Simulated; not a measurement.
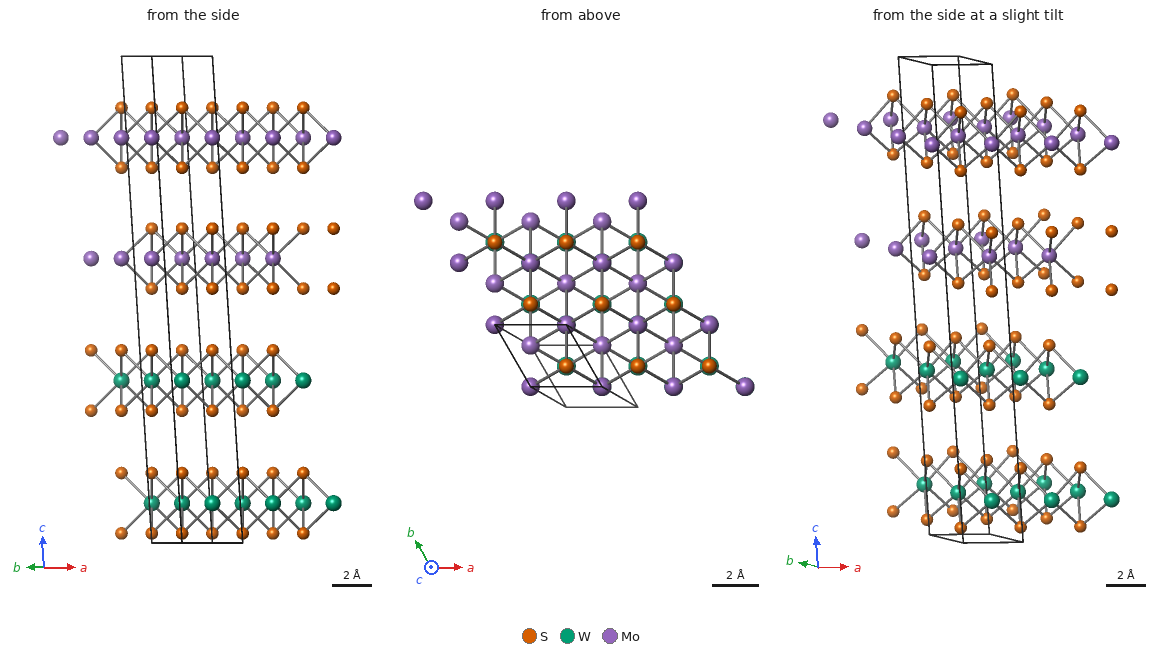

A ball-and-stick picture of a periodic stack of two materials, seen from the side, from above and from the side at a slight tilt; the box is the simulation cell in a reduced setting, and 3×3 cells are drawn in the plane (a layer on the cell's face shows at both ends).

Q: Which crystals and which planes make up the interface?

A: WS2 (0 0 1) (R3m, 6 atoms) and MoS2 (0 0 1) (R3m, 6 atoms).

Q: Give the in-plane cell and the period of the stack.

A: The in-plane vectors are 3.15 and 3.15 Å long, those of WS2, to which MoS2 is strained; the stack repeats after 25.3 Å.

The atoms and the stacking vector were relaxed with DFT PBEsol, scalar-relativistic, plane waves, PAW, the in-plane cell held. The two parents, named as they started, are listed structures, not always the stable forms, and thin layers can change their stacking on relaxation.

Run time: the PBEsol cell relaxation behind this (12 atoms in its input) took 76 s of wall time on 2 threads of Arm Neoverse N1, with a peak memory of 0.66 GiB. The host was shared with other jobs. The program was a development build.
